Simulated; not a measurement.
# ZnO (P6_3mc): Be_Zn, q = +1, part 2 of 2

How does the lattice of ZnO (P6_3mc) respond to Be_Zn at charge +1, and which states lie at the filling edge? The model is a cell of 72 host atoms with 1 Zn taken out and 1 Be put in.

Plane-wave PAW DFT, r2SCAN; relaxation and single points of a defect supercell at fixed charge in a uniform background.

So far: Set-up; Relaxing the atoms, r2SCAN.

## Step 2: Relaxing the atoms, r2SCAN (continued)

Level of this step: plane-wave PAW DFT, r2SCAN; relaxation of all atoms of a defect supercell at fixed charge in a uniform background; PAW set soft_1.

The steps of the relaxation:

```csv
step,energy less that of the first step (eV),largest force component (eV/Å)
1,0.0000,2.3407
2,-1.6650,1.3570
3,-2.4509,0.2980
4,-2.4687,0.0822
5,-2.4688,0.1745
6,-2.4711,0.0190
7,-2.4711,0.0190
```

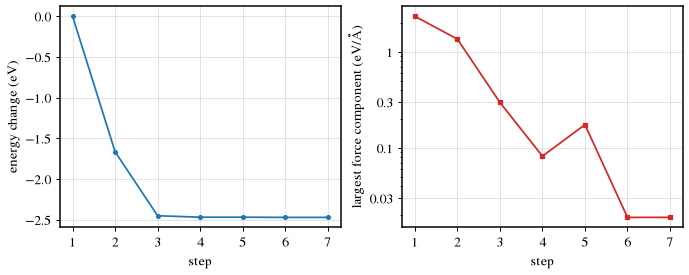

Energy and largest force along the relaxation.

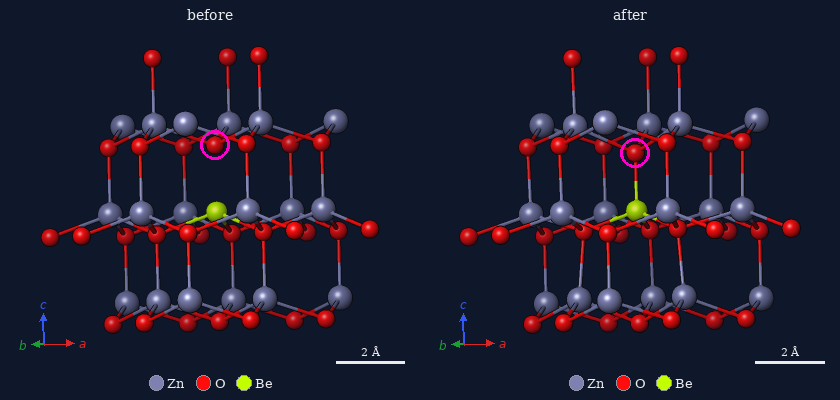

Before and after: the atoms that start within 5 Å of the centre. O40, which moves most, is ringed if it is among them.

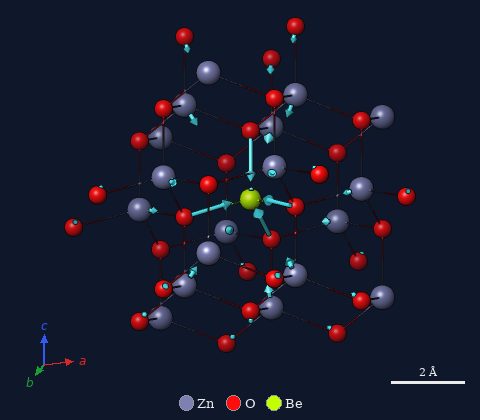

Displacements in the relaxation from the typed sites near the centre, exaggerated, the mean shift taken out; the longest in the cell stands for 0.26 Å.

The atoms that moved most (Å, from the sites as typed, ahead of the random displacement, the mean shift of all atoms taken out):

```csv
atom,dx,dy,dz,length
O40,0.002,-0.001,-0.258,0.258
O35,-0.205,0.119,0.093,0.254
O11,0.204,0.122,0.091,0.254
O43,-0.003,-0.236,0.091,0.253
Zn45,0.000,-0.047,-0.074,0.087
Zn33,-0.038,0.022,0.076,0.087
Zn13,0.040,0.023,-0.074,0.087
Zn9,0.039,0.022,0.074,0.087
```

The largest force component ends at 0.0190 eV/Å, within the tolerance of 0.02 eV/Å. The energy fell by 2.47 eV, counted from the randomly displaced start.

Neighbours of Be38 at the end:

```csv
atom,distance (Å)
O40,1.697
O35,1.722
O43,1.725
O11,1.725
Zn45,3.101
Zn37,3.102
Zn13,3.102
Zn33,3.137
Zn41,3.138
Zn9,3.139
Zn70,3.177
Zn62,3.178
Zn30,3.178
Zn6,3.179
Zn46,3.181
Zn14,3.182
```

## Step 3: Single point

Defect states can disperse in a cell of this size, so the energy is taken again at a 2×2×2 shifted mesh, on the relaxed structure. This run also reports how far each state near the gap is spread, and the spin density at the nuclei.

The sampling is now a 2×2×2 shifted mesh.

The input, qp1_M1.point/input.yaml:

```yaml
crystal:
  checkpoint: "../qp1_M1.relax.run"
  host: checkpoint
total_charge: 1
basis:
  ecutwfc: 500
  xc_grid: 2
hamiltonian:
  xc: r2scan
  pseudopotentials: { kind: paw, paw: { folder: soft_1 } }
kpoints:
  mp_grid: { grid: [2, 2, 2], shift: [0.5, 0.5, 0.5] }
magnetization:
  spin_polarized: true
  initial_magnetization: 1
  spin_locking: { lock_magnetization: hard }
scf:
  occupations: { method: fermi_dirac, width: 0.01 }
  max_iter: 60
output:
  forces: true
  eigenvalues: true
  charged_corrections:
    epsilon: [5.3, 5.3, 5.34]
    static_epsilon: [10.07, 10.07, 10.93]
    defect_position: [0.444444, 0.555556, 0.500209]
  eigenstates: { localisation: true }
  populations: true
  efg: {}
checkpoint:
  read: "../qp1_M1.relax.run"
  write: "../qp1_M1.point.run"
  compress: false
  write_wavefunctions: false
  write_every: 100000
```

Run with:

```
$ dft run input.yaml --threads 4 --pin off --max-ram 15073MiB --backend cpu --events-out ev --progress --plain --runs-dir out
```

Numbers of over 12 decimals in the logs are rounded to 6 here.

The log of the run:

```text
[...]
crystal.checkpoint: the structure is that of <dir>, a `relax` run, at its step 7: its result, under r2scan at a charge of 1 e; 72 atoms read, 0 with a starting moment; crystal.structure_sha256 for this input is
[...]
Crystal: 72 atoms, lattice volume = 850.248 Å³
Basis set: ecut = 500 eV, 21561 PW (Γ), exchange–correlation on 144×144×160 points (8 copies of the dense FFT grid, shifted against one another)
Bands: 391, of which v1, the nominal top of the filled ones, is band 319 counted from 1 (318 counted from 0)
Symmetry: 1 space group operations
[...]
k-points: 4 of 8 (time reversal used)
[...]
Stability of the state it starts from, as read at its close in the collinear treatment: not read, because the mixer in use, unlike msr1, does not test its closes by its own steps (another_mixer); its run was given moments
Starting moments: Σ|m| = 1 μB on 72 of 72 sites; this step starts from the density that it was given
[...]
SCF iter   1: F=—  HF=-136993.849201 eV  |F-HF|=—  |Δ(HF+E_count)|=         —  Δρ=1.94e-3 (↑6.14e-4 ↓1.94e-3)  dr2=1.49e-2  dr2_τ=2.62e-4  dr2_m=9.55e-3  M=1.000 μB ∫|m|=1.225 μB  β_m=1.20  ethr=2.15e-6  ⟨swp⟩=4.5  Hψ=20859  notcnv=0
[...]
spin=Collinear: Kerker preconditioning applied to the charge; magnetization (m = ρ↑ − ρ↓) channel mixes plain (no charge-response kernel on spin).
SCF iter   2: F=—  HF=-136993.853474 eV  |F-HF|=—  |Δ(HF+E_count)|=   4.27e-3  Δρ=7.17e-4 (↑6.56e-4 ↓7.17e-4)  dr2=8.19e-3  dr2_τ=4.97e-5  dr2_m=6.02e-5  M=1.000 μB ∫|m|=1.227 μB  β_m=1.20  ethr=2.15e-6  ⟨swp⟩=2.0  Hψ=6256  notcnv=0  κ⁻¹=1.0e0(r=1)
[...]
SCF iter  11: F=-136993.858862 eV  HF=-136993.858862 eV  |F-HF|=9.02e-10  |Δ(HF+E_count)|=   1.20e-7  Δρ=1.27e-6 (↑1.13e-6 ↓1.27e-6)  dr2=3.04e-8  dr2_τ=1.90e-10  dr2_m=3.80e-10  M=1.000 μB ∫|m|=1.226 μB  ethr=1.57e-11  ⟨swp⟩=4.6  Hψ=9092  notcnv=0
SCF 1 converged in 11 iterations: F = -136993.858862 eV  dr2 = 3.04e-8
[...]
this state was not tested for a lower state beside it, because the mixer in use, unlike msr1, does not test its closes by its own steps (another_mixer; see scf.mixing.algorithm and scf.lower_state_search)
SCF converged after 11 iterations
Magnetization: 1.0000 μB (319.0000 up, 318.0000 down)
Absolute magnetization: 1.2317 μB (∫|ρ↑−ρ↓|, with the PAW one-centre terms)
[...]
Per-site moments (μB) at R_I (Å): [(0.00798563, 0.813233), (0.00865116, 0.814836), (0.020177, 0.812934), [... 69 left out ...]
Free energy (F): -136993.858862 eV
[...]
Internal energy: -136993.853972 eV  (E = F + TS)
E sigma→0 (E₀):  -136993.856417 eV
Entropy (-TS):   -0.004890 eV (-0.068 meV/atom)
Fermi energy:    6.553582 (↑ 7.672249, ↓ 6.530778) eV
[...]
--- Forces (eV/Å), atoms counted from 1 ---
  atom   1  Zn    -0.01218210     0.00868659     0.00635676
  atom   2  Zn    -0.00873079     0.00070044     0.01014150
  [... 6 atoms left out ...]
  atom   9  Zn    -0.00206167    -0.00761727     0.01138935
  [... 1 atom left out ...]
  atom  11  O      0.01199432    -0.01249221     0.00548166
  [... 21 atoms left out ...]
  atom  33  Zn     0.00079239     0.00449282     0.00389444
  [... 1 atom left out ...]
  atom  35  O      0.00109445    -0.00225731    -0.00777861
  [... 1 atom left out ...]
  atom  37  Zn     0.00907628    -0.00077011     0.00446517
  atom  38  Be    -0.02328129     0.00789356    -0.02666837
  [... 1 atom left out ...]
  atom  40  O     -0.01055806     0.00471464     0.00047769
  atom  41  Zn     0.00887919     0.00623663     0.00878286
  [... 1 atom left out ...]
  atom  43  O      0.01585278    -0.00933737     0.00408461
  [... 1 atom left out ...]
  atom  45  Zn     0.02200480     0.00292560     0.00072838
  [... 27 atoms left out ...]
  max |Σ_I F_I| component: 7.38e-3 eV/Å
--- PAW observables at the nuclei: V_zz in 10²¹ V/m², potentials from the cell's mean, atoms counted from 1 ---
  [... 16 lines on atoms farther from the defect left out ...]
  atom   9  Zn V_zz =    -1.001647   η = 0.1661   by run symmetry: allowed
            electrostatic potential = -3945.467909 V   contact ρ = 169865.192107 e/Å³   contact ρ_s (e/Å³): all electrons -0.124033, valence -0.115678
  [... 2 lines on atoms farther from the defect left out ...]
  atom  11  O  V_zz =    +0.649896   η = 0.2910   by run symmetry: allowed
[...]
atom  33  Zn V_zz =    -0.967719   η = 0.2597   by run symmetry: allowed
[...]
atom  35  O  V_zz =    +0.583714   η = 0.5378   by run symmetry: allowed
[...]
atom  37  Zn V_zz =    +1.422187   η = 0.0673   by run symmetry: allowed
[...]
atom  38  Be V_zz =    -0.029830   η = 0.3198   by run symmetry: allowed
[...]
atom  40  O  V_zz =    -0.189562   η = 0.9693   by run symmetry: allowed
[...]
atom  41  Zn V_zz =    -1.002606   η = 0.2048   by run symmetry: allowed
[...]
atom  43  O  V_zz =    +0.643073   η = 0.2964   by run symmetry: allowed
[...]
atom  45  Zn V_zz =    +1.359009   η = 0.1035   by run symmetry: allowed
[...]
F Makov-Payne    = n/a  (the rows are of the electrons' constant alone; dft place-levels tells what screens the charge)
[...]
--- Band table (eV; the first three rows and the last of 8) ---
[...]
[... further k-points left out ...]
--- Löwdin populations: 72 sites ---
  site symbol       q [e]    m [muB]
     0     Zn     10.5122     0.0040
     1     Zn     10.5118     0.0043
  [... 6 atoms left out ...]
     8     Zn     10.5179     0.0030
  [... 1 atom left out ...]
    10      O      7.2959     0.0131
  [... 21 atoms left out ...]
    32     Zn     10.5179     0.0030
  [... 1 atom left out ...]
    34      O      7.2956     0.0145
  [... 1 atom left out ...]
    36     Zn     10.5133     0.0036
    37     Be      0.4375    -0.0006
  [... 1 atom left out ...]
    39      O      7.3023     0.0184
    40     Zn     10.5181     0.0030
  [... 1 atom left out ...]
    42      O      7.2960     0.0130
  [... 1 atom left out ...]
    44     Zn     10.5134     0.0036
  [... 27 atoms left out ...]
  spilling = 0.009227 (of n_electrons = 637.000000)
```

Run time: 7.9 min. Hardware: 4 threads of Arm Neoverse V1, shared host; peak memory 8.2 GiB.

Under r2SCAN at a 2×2×2 shifted mesh the largest force component on this structure is 0.03 eV/Å.

States next to the filling edge at the first k-point, on the run's own zero (eigenstates.tsv). The participation number counts the atoms that a state is spread over, of 72; bands count from 0.

```csv
spin,band,energy (eV),occupation,participation,largest share on,share
down,313,6.257,1.00,57.5,O72,0.03
down,314,6.275,1.00,54.5,O31,0.04
down,315,6.299,1.00,58.7,O32,0.03
down,316,6.335,1.00,52.7,O39,0.05
down,317,6.437,1.00,60.0,O72,0.03
down,318,6.517,0.81,60.1,O56,0.03
down,319,9.374,0.00,70.7,O51,0.02
down,320,10.203,0.00,59.0,O27,0.03
down,321,10.283,0.00,58.4,Zn34,0.03
down,322,10.539,0.00,68.7,O55,0.02
down,323,11.123,0.00,57.4,O23,0.03
up,313,6.219,1.00,56.9,O15,0.03
up,314,6.234,1.00,57.3,O31,0.03
up,315,6.256,1.00,57.5,O32,0.03
up,316,6.292,1.00,52.7,O39,0.04
up,317,6.399,1.00,60.2,O72,0.03
up,318,6.475,1.00,60.6,O56,0.03
up,319,9.352,0.00,70.8,O51,0.02
up,320,10.183,0.00,59.0,O27,0.03
up,321,10.263,0.00,58.4,Zn34,0.03
up,322,10.518,0.00,68.7,O55,0.02
up,323,11.104,0.00,57.4,O23,0.03
```

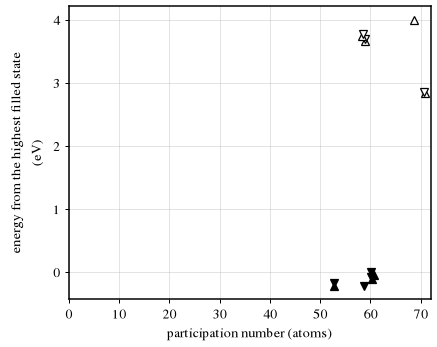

States next to the filling edge at the first k-point: energy against spread. Filled marks are occupied, open marks empty; triangles up and down are the spins.

Valence electrons by atom (Löwdin), nearest atoms first, with the excess over far atoms of the same element, which can also hold differences between inequivalent host sites (the log counts sites from 0):

```csv
atom,distance from the centre (Å),electrons,excess
Be38,0.02,0.437,-
O35,1.71,7.296,0.000
O43,1.72,7.296,0.000
O40,1.72,7.302,0.007
O11,1.72,7.296,0.000
Zn33,3.12,10.518,0.007
Zn37,3.12,10.513,0.002
Zn45,3.12,10.513,0.002
```

The atoms' spheres hold 1.05 of the 1 μB, none over 0.03 μB.

Isotropic hyperfine couplings from the contact spin densities (Fermi contact term with core polarisation, no dipolar part), the largest:

```csv
atom,isotope,distance from the centre (Å),contact spin density (e/Å³),A (MHz)
Zn50,67Zn,7.65,-0.177,-7.3
Zn18,67Zn,7.64,-0.174,-7.2
Zn21,67Zn,4.56,-0.170,-7.1
Zn61,67Zn,5.58,-0.169,-7.0
Zn29,67Zn,5.58,-0.169,-7.0
Zn69,67Zn,4.55,-0.168,-7.0
Zn5,67Zn,4.55,-0.168,-7.0
Zn58,67Zn,6.12,-0.166,-6.9
Zn26,67Zn,6.12,-0.166,-6.9
Zn10,67Zn,6.12,-0.165,-6.9
```

From the caveats of place-levels on the r2SCAN run of this state at a 2×2×2 shifted mesh, each cut to its opening words:

- charge +1 (1 μB): it parts from the run at its places by a charge that spreads by about 3.4 Å along one vector (1.5 Å or more is wide), by its potential at epsilon [5.3, 5.3, [...]
- charge +1 (1 μB): a band-filling correction moves a carrier to the host's band edge, which changes its energy by -0.235 eV
- charge +1 (1 μB): its displacements don't fall off away from the defect: farther atoms stand 0.019 Å off the host's places
- charge +1 (1 μB): its moments are held at its close (magnetization.spin_locking), by a field of 0.023 eV a Bohr magneton, and its energy and levels are of the state that this [...]
- charge +1 (1 μB): flagged: stability check not made

## Step 4: Outcome

```yaml
charge: +1
total_moment: 1.00 μB, locked in the input
energy_gained_in_the_first_finished_relaxation_of_this_state_as_set_up: 2.47 eV, from the randomly displaced start
largest_displacement_from_the_ideal_sites: 0.26 Å
neighbours_of_be38: O 1.70, O 1.72, O 1.72, O 1.72, Zn 3.10, Zn 3.10, Zn 3.10, Zn 3.14, Zn 3.14, Zn 3.14 Å
move_of_be38_off_its_site: 0.02 Å
states_at_the_filling_edge: filled in part
```

At charge +1 the cell relaxes by 2.47 eV from its start (a figure that depends in part on that start) in its first finished relaxation; after the last one (r2SCAN) atoms stand up to 0.26 Å from the ideal sites. place-levels (r2SCAN) holds charge +1 at 1 μB, and puts (+1/0) at 0.00 eV (with band filling) above the valence top, with a gap of 1.23 eV. The energy fell by 2.471 eV from the randomly displaced start; against the sites as typed, O40 ends farthest off, by 0.26 Å, once the mean shift is taken out. Against a neutral run at the same places, place-levels reads the difference in charge as wide (3.42 Å where it is widest against the cell, wide from 1.46 Å); the carrier so read can be that of either run. Under r2SCAN at a 2×2×2 shifted mesh, some levels at the filling edge are filled in part, under a smearing of 0.01 eV. Under r2SCAN at a 2×2×2 shifted mesh, the place-levels run that reads this state adds a band-filling term of -0.23 eV, which it does where it finds carriers beyond a band edge of the host. Under r2SCAN the spin or a carrier reads as spread out; as far as it is, those hyperfine couplings shrink as the cell grows and aren't those of a centre alone. What this leaves open: r2SCAN makes the gap too small and tends to spread out bound carriers.

[Logs are printed without paths, hosts, clocks, repeated set-up lines and the standing remarks that a program may print on its own settings, such as how far it seeks lower states.]

[Hosts, paths, dates, database ids (printed as entryN), source tags and the programs' standing remarks are cut or masked in the printed files.]

[A defect's name tells the site on which it was built; relaxed atoms can leave that site.]

[For some hosts the program warned that the k-mesh of the response run may be too coarse for force constants and the static dielectric constant; such warnings are not shown here.]
